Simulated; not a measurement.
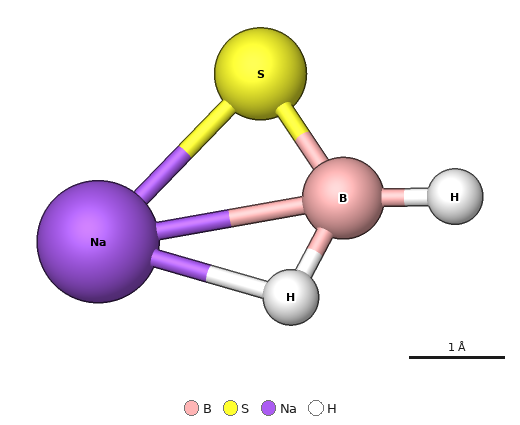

Figure 1. The structure as given in the input (ball-and-stick view, seen at a tilt). Sticks mark near contacts. Bond lengths as drawn: B–H 1.20 to 1.24 Å, B–Na 2.64 Å, B–S 1.75 Å, H–Na 2.22 Å and Na–S 2.51 Å.

## Single-point calculation, with input and output: NaBH2S

System: NaBH2S.
Method: RKS PBE-D4/def2-TZVPP.

The geometry comes from this level: PBE0-D4/def2-TZVP.

Input
```yaml
crystal:
  periodic: [false, false, false]
  atoms:
    - {symbol: B, position_ang: [-0.421986, 0.243659, 0.133897]}
    - {symbol: S, position_ang: [0.487122, -1.113507, 0.751267]}
    - {symbol: Na, position_ang: [1.737741, -0.336712, -1.277089]}
    - {symbol: H, position_ang: [-0.076446, 0.870348, -0.874255]}
    - {symbol: H, position_ang: [-1.430017, 0.660405, 0.633653]}
basis:
  gaussian: {orbitals: def2-TZVPP}
hamiltonian: {xc: pbe, dispersion: d4}
```

Launched with:
```bash
dft run in.yaml --threads 2 --pin off --events-out ev --progress --plain --max-ram 4352MiB
```

The program's output
```
Functional definition: PBE
  name "PBE"
  cite "Perdew, Burke & Ernzerhof, Phys. Rev. Lett. 77, 3865 (1996) doi:10.1103/PhysRevLett.77.3865"
  parent pbe
  parameter kappa = 0.804
  parameter beta = 0.06672455060314922
  exchange = pbe_x(kappa = kappa, mu = beta*pi^2/3)
  correlation = pbe_c(beta = beta)
848 factors; their error is unknown
mean field evaluation 1: about -15947.9173 eV, gradient 4.1e1 eV
mean field evaluation 2: about -15936.9013 eV, gradient 6.7e1 eV
mean field evaluation 4: about -15953.1857 eV, gradient 6.6e0 eV
mean field evaluation 8: about -15953.3041 eV, gradient 2.6e-1 eV
mean field -15953.30423629 eV, -586.2731171458 hartree, gradient 5.0e-5 eV, S^2 0.000000; 0 other end points of the search recorded, 0 dependent functions left out
reference -15953.30430683 eV, -586.2731197379 hartree; 17, 17 occupied and 116, 116 virtual orbitals, 848 factors
Total energy: -15953.39066571 eV, -586.2762933683 hartree
```

Summary

| quantity | value |
| --- | --- |
| outcome | converged |
| total energy | −15953.3907 eV |
| mean-field energy | −15953.3043 eV |
| dispersion energy | −0.0864 eV |
| SCF solution under orbital rotations | stable |
| hardware | 2 threads of Arm Neoverse V2, 95 GiB of memory available, shared host |
| wall time | 1.2 s (CPU time 2.2 s) |
| peak memory | 0.14 GiB |
